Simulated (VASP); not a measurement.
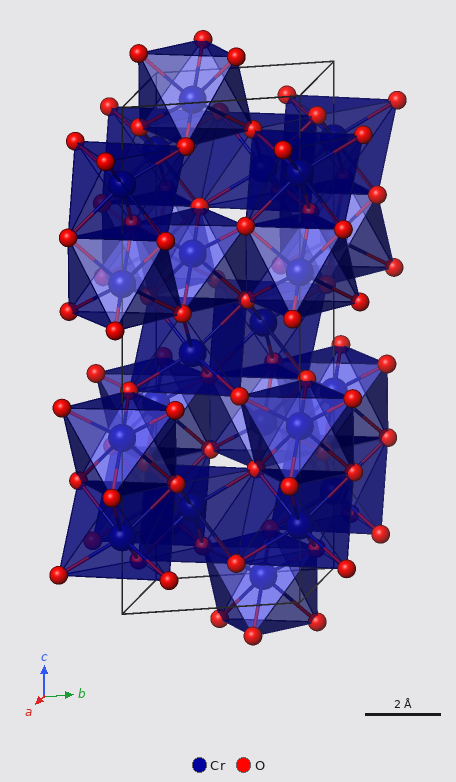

Figure 1. The structure as given in the input (polyhedral view of the cell 3 times as large as that of the calculation, set on its symmetry axes, seen slightly off an axis; polyhedra are completed across the faces of the cell). An atom can appear more than once, as a periodic image.

# Band-structure run of Cr₂O₃ (part 1 of 4)

- system: Cr₂O₃ (10 atoms in the cell)
- method: Kohn-Sham DFT of a periodic cell, PBE, DFT+U, VASP PAW PBE potentials, recommended, spin-polarised (VASP 6.6.1)

The structure derives from an entry of the Crystallography Open Database.

INCAR
```
SYSTEM = Cr2O3
ALGO = Normal ; AMIX = 0.2
AMIX_MAG = 0.8 ; BMIX = 1E-4
BMIX_MAG = 1E-4 ; EDIFF = 1E-7
ENCUT = 520 ; GGA = PE
ISIF = 2 ; ISMEAR = 0
ISPIN = 2 ; KPAR = 4
LASPH = .True. ; LCHARG = .False.
LDAU = .True. ; LDAUJ = 0 0
LDAUL = 2 -1 ; LDAUPRINT = 1
LDAUTYPE = 2 ; LDAUU = 3.7 0
LMAXMIX = 4 ; LORBIT = 11
LREAL = .False. ; LWAVE = .False.
MAGMOM = 3 -3 -3 3 0 0 0 0 0 0 ; NBANDS = 57
NELM = 150 ; PREC = Accurate
SIGMA = 0.03
```

KPOINTS
```
k-points
0
Gamma
  9 9 7
  0 0 0
```

KPOINTS_OPT
```
explicit points
181
Reciprocal
 0.0000000000  0.0000000000  0.0000000000 1
 0.0263157895  0.0000000000  0.0000000000 1
 0.0526315789  0.0000000000  0.0000000000 1
 0.0789473684  0.0000000000  0.0000000000 1
 0.1052631579  0.0000000000  0.0000000000 1
 0.1315789474  0.0000000000  0.0000000000 1
 0.1578947368  0.0000000000  0.0000000000 1
 0.1842105263  0.0000000000  0.0000000000 1
 0.2105263158  0.0000000000  0.0000000000 1
 0.2368421053  0.0000000000  0.0000000000 1
 0.2631578947  0.0000000000  0.0000000000 1
 0.2894736842  0.0000000000  0.0000000000 1
 0.3157894737  0.0000000000  0.0000000000 1
 0.3421052632  0.0000000000  0.0000000000 1
 0.3684210526  0.0000000000  0.0000000000 1
 0.3947368421  0.0000000000  0.0000000000 1
 0.4210526316  0.0000000000  0.0000000000 1
 0.4473684211  0.0000000000  0.0000000000 1
 0.4736842105  0.0000000000  0.0000000000 1
 0.5000000000  0.0000000000  0.0000000000 1
 0.5000000000  0.0000000000  0.0000000000 1
 0.5000000000  0.0122719322 -0.0122719322 1
 0.5000000000  0.0245438644 -0.0245438644 1
 0.5000000000  0.0368157965 -0.0368157965 1
 0.5000000000  0.0490877287 -0.0490877287 1
 0.5000000000  0.0613596609 -0.0613596609 1
 0.5000000000  0.0736315931 -0.0736315931 1
 0.5000000000  0.0859035253 -0.0859035253 1
 0.5000000000  0.0981754574 -0.0981754574 1
 0.5000000000  0.1104473896 -0.1104473896 1
 0.5000000000  0.1227193218 -0.1227193218 1
 0.5000000000  0.1349912540 -0.1349912540 1
 0.5000000000  0.1472631861 -0.1472631861 1
 0.5000000000  0.1595351183 -0.1595351183 1
 0.5000000000  0.1718070505 -0.1718070505 1
 0.5000000000  0.1840789827 -0.1840789827 1
 0.5000000000  0.1963509149 -0.1963509149 1
 0.5000000000  0.2086228470 -0.2086228470 1
 0.5000000000  0.2208947792 -0.2208947792 1
 0.5000000000  0.2331667114 -0.2331667114 1
 0.7668332886  0.5000000000  0.2331667114 1
 0.7527894313  0.5000000000  0.2472105687 1
 0.7387455740  0.5000000000  0.2612544260 1
 0.7247017167  0.5000000000  0.2752982833 1
 0.7106578594  0.5000000000  0.2893421406 1
 0.6966140021  0.5000000000  0.3033859979 1
 0.6825701448  0.5000000000  0.3174298552 1
 0.6685262875  0.5000000000  0.3314737125 1
 0.6544824302  0.5000000000  0.3455175698 1
 0.6404385729  0.5000000000  0.3595614271 1
 0.6263947157  0.5000000000  0.3736052843 1
 0.6123508584  0.5000000000  0.3876491416 1
 0.5983070011  0.5000000000  0.4016929989 1
 0.5842631438  0.5000000000  0.4157368562 1
 0.5702192865  0.5000000000  0.4297807135 1
 0.5561754292  0.5000000000  0.4438245708 1
 0.5421315719  0.5000000000  0.4578684281 1
 0.5280877146  0.5000000000  0.4719122854 1
 0.5140438573  0.5000000000  0.4859561427 1
 0.5000000000  0.5000000000  0.5000000000 1
 0.5000000000  0.5000000000  0.5000000000 1
 0.4736842105  0.4736842105  0.4736842105 1
 0.4473684211  0.4473684211  0.4473684211 1
 0.4210526316  0.4210526316  0.4210526316 1
 0.3947368421  0.3947368421  0.3947368421 1
 0.3684210526  0.3684210526  0.3684210526 1
 0.3421052632  0.3421052632  0.3421052632 1
 0.3157894737  0.3157894737  0.3157894737 1
 0.2894736842  0.2894736842  0.2894736842 1
 0.2631578947  0.2631578947  0.2631578947 1
 0.2368421053  0.2368421053  0.2368421053 1
 0.2105263158  0.2105263158  0.2105263158 1
 0.1842105263  0.1842105263  0.1842105263 1
 0.1578947368  0.1578947368  0.1578947368 1
 0.1315789474  0.1315789474  0.1315789474 1
 0.1052631579  0.1052631579  0.1052631579 1
 0.0789473684  0.0789473684  0.0789473684 1
 0.0526315789  0.0526315789  0.0526315789 1
 0.0263157895  0.0263157895  0.0263157895 1
 0.0000000000  0.0000000000  0.0000000000 1
 0.0000000000  0.0000000000  0.0000000000 1
 0.0192938608  0.0000000000 -0.0192938608 1
 0.0385877217  0.0000000000 -0.0385877217 1
 0.0578815825  0.0000000000 -0.0578815825 1
 0.0771754433  0.0000000000 -0.0771754433 1
 0.0964693041  0.0000000000 -0.0964693041 1
 0.1157631650  0.0000000000 -0.1157631650 1
 0.1350570258  0.0000000000 -0.1350570258 1
 0.1543508866  0.0000000000 -0.1543508866 1
 0.1736447474  0.0000000000 -0.1736447474 1
 0.1929386083  0.0000000000 -0.1929386083 1
 0.2122324691  0.0000000000 -0.2122324691 1
 0.2315263299  0.0000000000 -0.2315263299 1
 0.2508201907  0.0000000000 -0.2508201907 1
 0.2701140516  0.0000000000 -0.2701140516 1
 0.2894079124  0.0000000000 -0.2894079124 1
 0.3087017732  0.0000000000 -0.3087017732 1
 0.3279956340  0.0000000000 -0.3279956340 1
 0.3472894949  0.0000000000 -0.3472894949 1
 0.3665833557  0.0000000000 -0.3665833557 1
 0.6334166443  0.3665833557  0.0000000000 1
 0.6263947157  0.3736052843  0.0000000000 1
 0.6193727870  0.3806272130  0.0000000000 1
 0.6123508584  0.3876491416  0.0000000000 1
 0.6053289297  0.3946710703  0.0000000000 1
 0.5983070011  0.4016929989  0.0000000000 1
 0.5912850724  0.4087149276  0.0000000000 1
 0.5842631438  0.4157368562  0.0000000000 1
 0.5772412151  0.4227587849  0.0000000000 1
 0.5702192865  0.4297807135  0.0000000000 1
 0.5631973578  0.4368026422  0.0000000000 1
 0.5561754292  0.4438245708  0.0000000000 1
 0.5491535005  0.4508464995  0.0000000000 1
 0.5421315719  0.4578684281  0.0000000000 1
 0.5351096432  0.4648903568  0.0000000000 1
 0.5280877146  0.4719122854  0.0000000000 1
 0.5210657859  0.4789342141  0.0000000000 1
 0.5140438573  0.4859561427  0.0000000000 1
 0.5070219286  0.4929780714  0.0000000000 1
 0.5000000000  0.5000000000  0.0000000000 1
 0.5000000000  0.5000000000  0.0000000000 1
 0.5070219286  0.5070219286  0.0122719322 1
 0.5140438573  0.5140438573  0.0245438644 1
 0.5210657859  0.5210657859  0.0368157965 1
 0.5280877146  0.5280877146  0.0490877287 1
 0.5351096432  0.5351096432  0.0613596609 1
 0.5421315719  0.5421315719  0.0736315931 1
 0.5491535005  0.5491535005  0.0859035253 1
 0.5561754292  0.5561754292  0.0981754574 1
 0.5631973578  0.5631973578  0.1104473896 1
 0.5702192865  0.5702192865  0.1227193218 1
 0.5772412151  0.5772412151  0.1349912540 1
 0.5842631438  0.5842631438  0.1472631861 1
 0.5912850724  0.5912850724  0.1595351183 1
 0.5983070011  0.5983070011  0.1718070505 1
 0.6053289297  0.6053289297  0.1840789827 1
 0.6123508584  0.6123508584  0.1963509149 1
 0.6193727870  0.6193727870  0.2086228470 1
 0.6263947157  0.6263947157  0.2208947792 1
 0.6334166443  0.6334166443  0.2331667114 1
 0.6334166443  0.6334166443  0.2331667114 1
 0.6263947157  0.6263947157  0.2472105687 1
 0.6193727870  0.6193727870  0.2612544260 1
 0.6123508584  0.6123508584  0.2752982833 1
 0.6053289297  0.6053289297  0.2893421406 1
 0.5983070011  0.5983070011  0.3033859979 1
 0.5912850724  0.5912850724  0.3174298552 1
 0.5842631438  0.5842631438  0.3314737125 1
 0.5772412151  0.5772412151  0.3455175698 1
 0.5702192865  0.5702192865  0.3595614271 1
 0.5631973578  0.5631973578  0.3736052843 1
 0.5561754292  0.5561754292  0.3876491416 1
 0.5491535005  0.5491535005  0.4016929989 1
 0.5421315719  0.5421315719  0.4157368562 1
 0.5351096432  0.5351096432  0.4297807135 1
 0.5280877146  0.5280877146  0.4438245708 1
 0.5210657859  0.5210657859  0.4578684281 1
 0.5140438573  0.5140438573  0.4719122854 1
 0.5070219286  0.5070219286  0.4859561427 1
 0.5000000000  0.5000000000  0.5000000000 1
 0.5000000000  0.0000000000  0.0000000000 1
 0.5140438573  0.0192938608  0.0192938608 1
 0.5280877146  0.0385877217  0.0385877217 1
 0.5421315719  0.0578815825  0.0578815825 1
 0.5561754292  0.0771754433  0.0771754433 1
 0.5702192865  0.0964693041  0.0964693041 1
 0.5842631438  0.1157631650  0.1157631650 1
 0.5983070011  0.1350570258  0.1350570258 1
 0.6123508584  0.1543508866  0.1543508866 1
 0.6263947157  0.1736447474  0.1736447474 1
 0.6404385729  0.1929386083  0.1929386083 1
 0.6544824302  0.2122324691  0.2122324691 1
 0.6685262875  0.2315263299  0.2315263299 1
 0.6825701448  0.2508201907  0.2508201907 1
 0.6966140021  0.2701140516  0.2701140516 1
 0.7106578594  0.2894079124  0.2894079124 1
 0.7247017167  0.3087017732  0.3087017732 1
 0.7387455740  0.3279956340  0.3279956340 1
 0.7527894313  0.3472894949  0.3472894949 1
 0.7668332886  0.3665833557  0.3665833557 1
 0.0000000000  0.0000000000  0.0000000000 1
```

POSCAR
```
Cr2O3                                   
1.0
    2.5307051510      1.4611032979      4.6140720041
   -2.5307051510      1.4611032979      4.6140720041
   -0.0000000000     -2.9222065957      4.6140720041
  Cr              O             
     4     6
Direct
     0.3480566896837467    0.3480566896837467    0.3480566896837467
     0.1519433103162533    0.1519433103162533    0.1519433103162533
     0.6519433103162533    0.6519433103162533    0.6519433103162533
     0.8480566896837467    0.8480566896837467    0.8480566896837467
     0.5537615604813323    0.9462384395186677    0.2500000000000000
     0.2499999999999787    0.5537615604813110    0.9462384395187103
     0.9462384395186890    0.2500000000000213    0.5537615604812897
     0.4462384395186677    0.0537615604813323    0.7500000000000000
     0.7500000000000213    0.4462384395186890    0.0537615604812897
     0.0537615604813110    0.7499999999999787    0.4462384395187103
```

Hardware: 4 threads of Intel Xeon @ 2.50GHz (Skylake/Cascade Lake), 64 GiB of memory available, shared host.

Launch command:
```bash
cat potpaw_PBE.64/Cr_pv/POTCAR potpaw_PBE.64/O/POTCAR > POTCAR
mpirun -np 4 vasp_std > vasp.out
```

OSZICAR
```
N       E                     dE             d eps       ncg     rms          rms(c)
DAV:   1     0.118305989751E+04    0.11831E+04   -0.45491E+04 37472   0.168E+03
DAV:   2     0.423669572846E+02   -0.11407E+04   -0.10561E+04 38608   0.521E+02
DAV:   3    -0.874177344099E+02   -0.12978E+03   -0.12599E+03 39984   0.183E+02
DAV:   4    -0.918179065265E+02   -0.44002E+01   -0.43638E+01 41971   0.324E+01
DAV:   5    -0.919187718181E+02   -0.10087E+00   -0.10079E+00 47567   0.476E+00    0.403E+01
DAV:   6    -0.787124975356E+02    0.13206E+02   -0.42626E+01 46542   0.413E+01    0.229E+01
DAV:   7    -0.789659335729E+02   -0.25344E+00   -0.12067E+01 46026   0.209E+01    0.181E+01
DAV:   8    -0.791210305946E+02   -0.15510E+00   -0.21425E+00 37578   0.134E+01    0.137E+01
DAV:   9    -0.792891172890E+02   -0.16809E+00   -0.97749E-01 43040   0.124E+01    0.777E+00
DAV:  10    -0.792576479929E+02    0.31469E-01   -0.28451E-01 41157   0.548E+00    0.139E+00
DAV:  11    -0.792461184388E+02    0.11530E-01   -0.13970E-01 47600   0.323E+00    0.461E-01
DAV:  12    -0.792474212283E+02   -0.13028E-02   -0.17623E-02 41458   0.804E-01    0.427E-01
DAV:  13    -0.792467942800E+02    0.62695E-03   -0.84549E-04 46728   0.158E-01    0.373E-01
DAV:  14    -0.792461650477E+02    0.62923E-03   -0.12500E-02 40830   0.531E-01    0.206E-01
DAV:  15    -0.792462833769E+02   -0.11833E-03   -0.56078E-04 41928   0.152E-01    0.122E-01
DAV:  16    -0.792462222814E+02    0.61095E-04   -0.10387E-04 42474   0.539E-02    0.671E-02
DAV:  17    -0.792462037910E+02    0.18490E-04   -0.94306E-04 42536   0.137E-01    0.609E-02
DAV:  18    -0.792461816582E+02    0.22133E-04   -0.97034E-05 41889   0.469E-02    0.286E-02
DAV:  19    -0.792461781465E+02    0.35117E-05   -0.12193E-05 44665   0.158E-02    0.110E-02
DAV:  20    -0.792461790572E+02   -0.91069E-06   -0.32727E-06 42749   0.923E-03    0.577E-03
DAV:  21    -0.792461794032E+02   -0.34604E-06   -0.81457E-07 42703   0.803E-03    0.626E-03
DAV:  22    -0.792461793635E+02    0.39714E-07   -0.21811E-06 41355   0.798E-03    0.144E-03
DAV:  23    -0.792461793322E+02    0.31283E-07   -0.15923E-07 26846   0.214E-03
   1 F= -.79246179E+02 E0= -.79246179E+02  d E =-.376322E-13  mag=     0.0000
       N       E                     dE             ncg
DAV:   1     0.414987100913E+05   -0.24189E+06    37712
DAV:   2    -0.129268686791E+06   -0.17077E+06    39069
DAV:   3    -0.146170130777E+06   -0.16901E+05    41007
DAV:   4    -0.146779009003E+06   -0.60888E+03    38091
DAV:   5    -0.146803079367E+06   -0.24070E+02    57043
DAV:   6    -0.146803322951E+06   -0.24358E+00    44546
DAV:   7    -0.146803331909E+06   -0.89578E-02    51587
DAV:   8    -0.146803332113E+06   -0.20437E-03    47799
DAV:   9    -0.146803332120E+06   -0.70681E-05    38146
DAV:  10    -0.146803332120E+06   -0.31485E-06    29736
DAV:  11    -0.146803332120E+06   -0.97469E-07    30536
       N       E                     dE             ncg
DAV:   1     0.266041612745E+06   -0.38509E+05     4932
DAV:   2     0.243594117789E+06   -0.22447E+05     5107
DAV:   3     0.241347453263E+06   -0.22467E+04     5543
DAV:   4     0.241264651391E+06   -0.82802E+02     4997
DAV:   5     0.241261450882E+06   -0.32005E+01     7422
DAV:   6     0.241261417201E+06   -0.33682E-01     5711
DAV:   7     0.241261415625E+06   -0.15759E-02     6983
DAV:   8     0.241261415600E+06   -0.25205E-04     6204
DAV:   9     0.241261415599E+06   -0.91462E-06     5076
DAV:  10     0.241261415599E+06   -0.39727E-07     3870
```

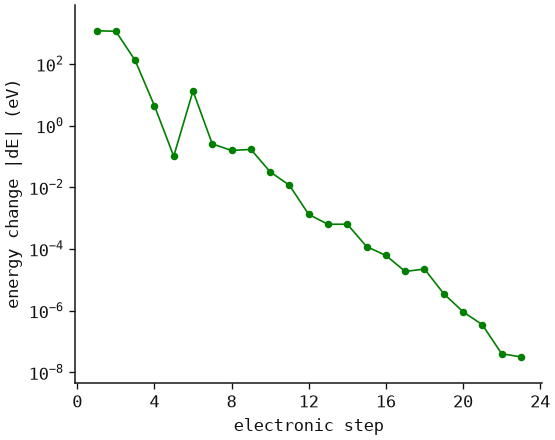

Figure 2. Convergence of the self-consistent field: energy change |dE| against the electronic step. It takes 23 electronic steps. The density is held fixed in the first few steps, and dE rises again when its update begins.

Parts of OUTCAR
```
SYSTEM = Cr2O3
   AMIX = 0.2
   AMIX_MAG = 0.8
   EDIFF = 1E-7
   ENCUT = 520
   GGA = PE
   ISIF = 2
   ISMEAR = 0
   ISPIN = 2
   LASPH = .True.
   LORBIT = 11
   LREAL = .False.
   NELM = 150
   PREC = Accurate

 ion  position               nearest neighbor table
   1  0.348  0.348  0.348-   9 2.01   8 2.01  10 2.01   6 2.05   7 2.05   5 2.05   2 2.71   3 2.95
                             3 2.95   3 2.95
   2  0.152  0.152  0.152-  10 2.01   8 2.01   9 2.01   7 2.05   6 2.05   5 2.05   1 2.71   4 2.95
                             4 2.95   4 2.95
   3  0.652  0.652  0.652-   6 2.01   5 2.01   7 2.01   9 2.05  10 2.05   8 2.05   4 2.71   1 2.95
                             1 2.95   1 2.95
   4  0.848  0.848  0.848-   7 2.01   5 2.01   6 2.01  10 2.05   9 2.05   8 2.05   3 2.71   2 2.95
                             2 2.95   2 2.95
   5  0.554  0.946  0.250-   3 2.01   4 2.01   1 2.05   2 2.05
   6  0.250  0.554  0.946-   3 2.01   4 2.01   1 2.05   2 2.05
   7  0.946  0.250  0.554-   4 2.01   3 2.01   2 2.05   1 2.05
   8  0.446  0.054  0.750-   1 2.01   2 2.01   3 2.05   4 2.05
   9  0.750  0.446  0.054-   1 2.01   2 2.01   3 2.05   4 2.05
  10  0.054  0.750  0.446-   2 2.01   1 2.01   4 2.05   3 2.05

  LATTYP: Found a trigonal (rhomboedric) cell.
 ALAT       =     5.4615887677
 COS(alpha) =     0.5705870876

  Lattice vectors:

 A1 = (   2.5307051510,   1.4611032979,   4.6140720041)
 A2 = (  -2.5307051510,   1.4611032979,   4.6140720041)
 A3 = (   0.0000000000,  -2.9222065957,   4.6140720041)

Analysis of symmetry for initial positions (statically):
=====================================================================
 Subroutine PRICEL returns:
 Original cell was already a primitive cell.

 Routine SETGRP: Setting up the symmetry group for a
 trigonal (rhombohedral) supercell.

 Subroutine GETGRP returns: Found 12 space group operations
 (whereof  6 operations were pure point group operations)
 out of a pool of 12 trial point group operations.

The static configuration has the point symmetry S_6 .
 The point group associated with its full space group is D_3d.

Analysis of symmetry for dynamics (positions and initial velocities):
=====================================================================
 Subroutine PRICEL returns:
 Original cell was already a primitive cell.

 Routine SETGRP: Setting up the symmetry group for a
 trigonal (rhombohedral) supercell.

 Subroutine GETGRP returns: Found 12 space group operations
 (whereof  6 operations were pure point group operations)
 out of a pool of 12 trial point group operations.

The dynamic configuration has the point symmetry S_6 .
 The point group associated with its full space group is D_3d.
```

Cost: the PBE+U band structure behind this (10 atoms in its input) needed 23 min of wall time on 4 MPI ranks of Intel Xeon Platinum 8259CL (Skylake/Cascade Lake). The machine was shared with other jobs, which can slow a run.
